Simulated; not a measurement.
Field-gradient calculation of ThS$_{2}$ (part 1 of 2)

System: ThS$_{2}$ (Pnma, 12 atoms in the cell).
Method: DFT, PBE, plane-wave PAW, default files, with spin-orbit coupling.

It belongs to a series of runs on one base structure; here: spin-orbit coupling at the relaxed positions. Figures and captions count atoms from 1; the log counts them from 0 in places.

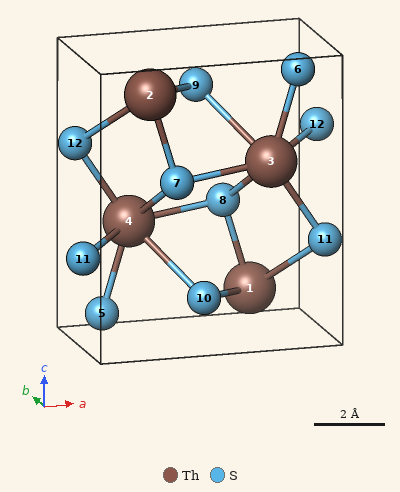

Fig. 1: The input geometry (ball-and-stick view of the cell of the calculation, seen slightly off an axis; atoms are numbered from 1 in the order of the input).

## Input
```yaml
crystal:
  lattice:
    - [7.263, 0.0, 0.0]
    - [0.0, 4.267, 0.0]
    - [0.0, 0.0, 8.617]
  atoms:
    - { symbol: Th, position: [0.7503859622, 0.75, 0.1182556877] }
    - { symbol: Th, position: [0.2496140378, 0.25, 0.8817443123] }
    - { symbol: Th, position: [0.7496140378, 0.25, 0.6182556877] }
    - { symbol: Th, position: [0.2503859622, 0.75, 0.3817443123] }
    - { symbol: S, position: [0.1393825598, 0.75, 0.0705469925] }
    - { symbol: S, position: [0.8606174402, 0.25, 0.9294530075] }
    - { symbol: S, position: [0.3606174402, 0.25, 0.5705469925] }
    - { symbol: S, position: [0.6393825598, 0.75, 0.4294530075] }
    - { symbol: S, position: [0.5280327979, 0.75, 0.8344101352] }
    - { symbol: S, position: [0.4719672021, 0.25, 0.1655898648] }
    - { symbol: S, position: [0.9719672021, 0.25, 0.3344101352] }
    - { symbol: S, position: [0.0280327979, 0.75, 0.6655898648] }
kpoints:
  mp_grid: { grid: [4, 6, 3] }
scf:
  occupations: { method: fermi_dirac, width: 0.02 }
hamiltonian:
  xc: pbe
  pseudopotentials: { kind: paw_fr }
output:
  forces: true
  stress: true
  populations: true
  efg: { quadrupole_moments_barn: { S: -0.0694 }, contact_densities: true }
magnetization:
  noncollinear: true
  spin_orbit: true
```

Run as:
```bash
dft run input.yaml --threads 1 --pin off --max-ram 3072MiB --backend cpu --events-out ev --progress --plain --runs-dir out
```

## Output
```
Th: projections on atomic orbitals take those of the free atom [Xe 4f14 5d10] 5f0 6s2 6p6 6d2 7s2, of charge +0.00 (hamiltonian.pseudopotentials.projection_atoms); the dataset's partial waves leave at most 4.1e-5 of an orbital's norm unspanned inside its sphere
Engine: dft, x86_64-unknown-linux-gnu
Pseudopotentials: kind: paw_fr
Pseudopotential: Th, paw_fr, valence charge 12, recommended cutoff 420 eV (normal), Th.paw#standard-fr
Pseudopotential: S, paw_fr, valence charge 6, recommended cutoff 420 eV (normal), S.paw#standard-fr
Functional definition: PBE
  parameter kappa = 0.804
  parameter beta = 0.06672455060314922
  exchange = pbe_x(kappa = kappa, mu = beta*pi^2/3)
  correlation = pbe_c(beta = beta)
non-collinear run that drives no moment, with spin-orbit: no starting moment large enough to seed its density (crystal.atoms[].spin), no starting occupations that ask for one, no magnetisation constraint and no magnetic field, so the semilocal B_xc is pinned to zero
Crystal: 12 atoms, lattice volume = 267.051 Å³
Basis set: ecut = 420 eV, 5207 PW (Γ), exchange–correlation on 100×60×120 points (8 copies of the dense FFT grid, shifted against one another)
Bands: 120, of which v1, the nominal top of the filled ones, is band 96 counted from 1 (95 counted from 0)
Symmetry: 8 space group operations + 8 with time reversal
Magnetic group: BNS 62.442 (UNI 540), of the structure as read, at distance tolerance 6.4e-5 Å
k-points: 24 of 72
Projection manifold: j_resolved (fully-relativistic pseudo-atomic orbitals)
Non-local potential: Th, projectors of the file, l = 0: 3, l = 1: 4, l = 2: 4, l = 3: 6
Non-local potential: S, projectors of the file, l = 0: 2, l = 1: 4, l = 2: 4
PAW form: soft (Blöchl's): semilocal exchange-correlation on the pseudo side does not see the compensation charge
PAW one-centre angular grid: Th, 590 points (default); XC on 64 Gauss nodes
PAW one-centre angular grid: S, 110 points (default); XC on 64 Gauss nodes
Initial density: superposition of atomic densities (chi_scale 0.1, normalization cell, long waves kept (reshape's long-wave potential 0.00 eV rms))
Initial wavefunctions: pseudopotential atomic-orbital guess
Functional: x = pbe(κ = 0.804, μ = 0.2195149727645171), c = pbe(β = 0.06672455060314922)
SCF iter   1: F=—  HF=-60468.501435 eV  |F-HF|=—  |Δ(HF+E_count)|=         —  Δρ=2.91e-2  dr2=2.08e0  dr2_m=0.00e0 (ungated)  ethr=3.10e-3  |M|=0.00e0 ∫|m|=0.00e0 μB  |m|>n=0.0e0 m-floor=0.0e0 τ_xc=0.0e0  β_m=0.30  ⟨swp⟩=6.7  Hψ=8162  notcnv=0  defer=4
preconditioner: auto → Resta (q_TF=auto, 2.301 Å⁻¹)  ε∞=5.9  [insulator: Δε(μ)=0.839 eV  Ē_g=9.197 eV  σ=0.020 eV  W_gap=1.00  n_scr=60 (ndim 8)  ℏωp=20.3 eV  f_vac=0.000  D(μ)=0.00/eV (n_scr^D=0)  ε∞_Penn≈5.9]
spin=Noncollinear: Resta preconditioning applied to the charge; magnetization (m_x, m_y, m_z) channels mix plain (no charge-response kernel on spin).
SCF iter   2: F=—  HF=-60468.355204 eV  |F-HF|=—  |Δ(HF+E_count)|=   1.46e-1  Δρ=2.18e-2  dr2=1.15e0  dr2_m=0.00e0 (ungated)  ethr=2.17e-3  |M|=0.00e0 ∫|m|=0.00e0 μB  |m|>n=0.0e0 m-floor=0.0e0 τ_xc=0.0e0  β_m=0.65  ⟨swp⟩=2.0  Hψ=1753  notcnv=0  defer=278
SCF iter   3: F=—  HF=-60468.279725 eV  |F-HF|=—  |Δ(HF+E_count)|=   7.55e-2  Δρ=2.68e-3  dr2=1.96e-2  dr2_m=0.00e0 (ungated)  ethr=1.20e-3  |M|=0.00e0 ∫|m|=0.00e0 μB  |m|>n=0.0e0 m-floor=0.0e0 τ_xc=0.0e0  β_m=0.76  ⟨swp⟩=3.0  Hψ=1963  notcnv=0  defer=374
SCF iter   4: F=—  HF=-60468.289537 eV  |F-HF|=—  |Δ(HF+E_count)|=   9.81e-3  Δρ=8.46e-4  dr2=1.78e-3  dr2_m=0.00e0 (ungated)  ethr=2.04e-5  |M|=0.00e0 ∫|m|=0.00e0 μB  |m|>n=0.0e0 m-floor=0.0e0 τ_xc=0.0e0  β_m=0.88  ⟨swp⟩=2.8  Hψ=2118  notcnv=0  defer=374
SCF iter   5: F=—  HF=-60468.291239 eV  |F-HF|=—  |Δ(HF+E_count)|=   1.70e-3  Δρ=1.82e-4  dr2=8.65e-5  dr2_m=0.00e0 (ungated)  ethr=1.86e-6  |M|=0.00e0 ∫|m|=0.00e0 μB  |m|>n=0.0e0 m-floor=0.0e0 τ_xc=0.0e0  β_m=0.94  ⟨swp⟩=2.0  Hψ=2000  notcnv=0  defer=374
SCF iter   6: F=—  HF=-60468.291132 eV  |F-HF|=—  |Δ(HF+E_count)|=   1.06e-4  Δρ=4.05e-5  dr2=4.11e-6  dr2_m=0.00e0 (ungated)  ethr=9.01e-8  |M|=0.00e0 ∫|m|=0.00e0 μB  |m|>n=0.0e0 m-floor=0.0e0 τ_xc=0.0e0  β_m=0.97  ⟨swp⟩=2.0  Hψ=2415  notcnv=0  defer=374
SCF iter   7: F=—  HF=-60468.291138 eV  |F-HF|=—  |Δ(HF+E_count)|=   5.51e-6  Δρ=9.75e-6  dr2=4.25e-7  dr2_m=0.00e0 (ungated)  ethr=4.29e-9  |M|=0.00e0 ∫|m|=0.00e0 μB  |m|>n=0.0e0 m-floor=0.0e0 τ_xc=0.0e0  β_m=0.95  ⟨swp⟩=2.2  Hψ=2317  notcnv=0  defer=374
SCF iter   8: F=-60468.291138 eV  HF=-60468.291138 eV  |F-HF|=1.92e-8  |Δ(HF+E_count)|=   2.06e-8  Δρ=3.60e-6  dr2=4.66e-8  dr2_m=0.00e0 (ungated)  ethr=1.04e-10  |M|=0.00e0 ∫|m|=0.00e0 μB  |m|>n=0.0e0 m-floor=0.0e0 τ_xc=0.0e0  ⟨swp⟩=19.3  Hψ=8564  notcnv=0
SCF 1 converged in 8 iterations: F = -60468.291138 eV  dr2 = 4.66e-8
  greatest PAW one-centre occupation: 0.978 electrons in one spin orbital (limit 2), on the Th atom at site 3 (counted from 0), in its partial waves of l = 0
SCF converged after 8 iterations
Magnetization: |M| = 0.0000 μB,  M = (+0.0000, +0.0000, +0.0000) μB
Absolute magnetization: 0.0000 μB (∫|m|)
  site 0: m = (+0.0000, +0.0000, +0.0000) μB, |m| = 0.0000 μB  (R = 1.15 Å)
  site 1: m = (+0.0000, +0.0000, +0.0000) μB, |m| = 0.0000 μB  (R = 1.15 Å)
  site 2: m = (+0.0000, +0.0000, +0.0000) μB, |m| = 0.0000 μB  (R = 1.15 Å)
  site 3: m = (+0.0000, +0.0000, +0.0000) μB, |m| = 0.0000 μB  (R = 1.15 Å)
  site 4: m = (+0.0000, +0.0000, +0.0000) μB, |m| = 0.0000 μB  (R = 1.15 Å)
  site 5: m = (+0.0000, +0.0000, +0.0000) μB, |m| = 0.0000 μB  (R = 1.15 Å)
  site 6: m = (+0.0000, +0.0000, +0.0000) μB, |m| = 0.0000 μB  (R = 1.15 Å)
  site 7: m = (+0.0000, +0.0000, +0.0000) μB, |m| = 0.0000 μB  (R = 1.15 Å)
  site 8: m = (+0.0000, +0.0000, +0.0000) μB, |m| = 0.0000 μB  (R = 1.21 Å)
  site 9: m = (+0.0000, +0.0000, +0.0000) μB, |m| = 0.0000 μB  (R = 1.21 Å)
  site 10: m = (+0.0000, +0.0000, +0.0000) μB, |m| = 0.0000 μB  (R = 1.21 Å)
  site 11: m = (+0.0000, +0.0000, +0.0000) μB, |m| = 0.0000 μB  (R = 1.21 Å)
Free energy (F): -60468.291138 eV
Harris-Foulkes:  -60468.291138 eV  (|F-HF|=1.92e-8)
Internal energy: -60468.291138 eV  (E = F + TS)
E sigma→0 (E₀):  -60468.291138 eV
Fermi energy:    11.575409 eV
--- Per-component energies (eV) ---
  E_band       = 15.131016
  E_kinetic    = 1777.513123
  E_local      = -2069.627366  (includes V_loc(G=0)·N_el)
  E_nonlocal   = 850.181780
  E_hartree    = 552.999459
  E_xc         = -2345.499576
  E_vxc        = -1421.425027  (∫ρ·V_xc dr)
  E_paw        = -53272.966150  (= ΣΔE_a)
  E_vpaw       = -227.511182  (= ΣTr[D̂ρ^β])
  E_aug_tail   = 0.000011  (compensation charges beyond the density's cutoff)
  E_ewald      = -5960.892418
  E_smearing   = -0.000000  (= −TS)
  E_closure    = 0.000000  (closes the sum)
  Σ components = -60468.291138   (vs F -60468.291138, Δ=0.00e0)
--- Forces (eV/Å), atoms counted from 1 ---
  atom   1  Th    -0.00974708     0.00000000     0.01522530
  atom   2  Th     0.00974708     0.00000000    -0.01522530
  atom   3  Th     0.00974708     0.00000000     0.01522530
  atom   4  Th    -0.00974708    -0.00000000    -0.01522530
  atom   5  S      0.00826678     0.00000000    -0.00156119
  atom   6  S     -0.00826678    -0.00000000     0.00156119
  atom   7  S     -0.00826678     0.00000000    -0.00156119
  atom   8  S      0.00826678     0.00000000     0.00156119
  atom   9  S      0.01306969    -0.00000000     0.01009412
  atom  10  S     -0.01306969     0.00000000    -0.01009412
  atom  11  S     -0.01306969     0.00000000     0.01009412
  atom  12  S      0.01306969    -0.00000000    -0.01009412
  max |Σ_I F_I| component: 1.73e-17 eV/Å
--- Stress (GPa, compression-positive) ---
        0.999521      -0.000000      -0.000000
       -0.000000       1.327964       0.000000
       -0.000000       0.000000       1.227994
  P = ⅓ Tr σ = 1.1852 GPa (11.852 kbar)
--- PAW observables at the nuclei: V_zz in 10²¹ V/m², potentials from the cell's mean, atoms counted from 1 ---
  atom   1  Th V_zz =   -19.782261   η = 0.5260   by run symmetry: allowed
            electrostatic potential = -20604.386756 V   contact ρ = 31616012.408381 e/Å³
  atom   2  Th V_zz =   -19.782261   η = 0.5260   by run symmetry: allowed
            electrostatic potential = -20604.386756 V   contact ρ = 31616012.408381 e/Å³
  atom   3  Th V_zz =   -19.782261   η = 0.5260   by run symmetry: allowed
            electrostatic potential = -20604.386756 V   contact ρ = 31616012.408381 e/Å³
  atom   4  Th V_zz =   -19.782261   η = 0.5260   by run symmetry: allowed
            electrostatic potential = -20604.386756 V   contact ρ = 31616012.408381 e/Å³
  atom   5  S  V_zz =    +2.222155   η = 0.3374   by run symmetry: allowed   C_q = -3.7290 MHz
            electrostatic potential = -1640.218241 V   contact ρ = 19767.329127 e/Å³
  atom   6  S  V_zz =    +2.222155   η = 0.3374   by run symmetry: allowed   C_q = -3.7290 MHz
            electrostatic potential = -1640.218241 V   contact ρ = 19767.329127 e/Å³
  atom   7  S  V_zz =    +2.222155   η = 0.3374   by run symmetry: allowed   C_q = -3.7290 MHz
            electrostatic potential = -1640.218241 V   contact ρ = 19767.329127 e/Å³
  atom   8  S  V_zz =    +2.222155   η = 0.3374   by run symmetry: allowed   C_q = -3.7290 MHz
            electrostatic potential = -1640.218241 V   contact ρ = 19767.329127 e/Å³
  atom   9  S  V_zz =    -2.760003   η = 0.1226   by run symmetry: allowed   C_q = +4.6315 MHz
            electrostatic potential = -1639.995690 V   contact ρ = 19768.273898 e/Å³
  atom  10  S  V_zz =    -2.760003   η = 0.1226   by run symmetry: allowed   C_q = +4.6315 MHz
            electrostatic potential = -1639.995690 V   contact ρ = 19768.273898 e/Å³
  atom  11  S  V_zz =    -2.760003   η = 0.1226   by run symmetry: allowed   C_q = +4.6315 MHz
            electrostatic potential = -1639.995690 V   contact ρ = 19768.273898 e/Å³
  atom  12  S  V_zz =    -2.760003   η = 0.1226   by run symmetry: allowed   C_q = +4.6315 MHz
            electrostatic potential = -1639.995690 V   contact ρ = 19768.273898 e/Å³
```

The run behind this (12 atoms in its input) took 2.6 min of wall time on one thread (processor not recorded). The program was a development build.
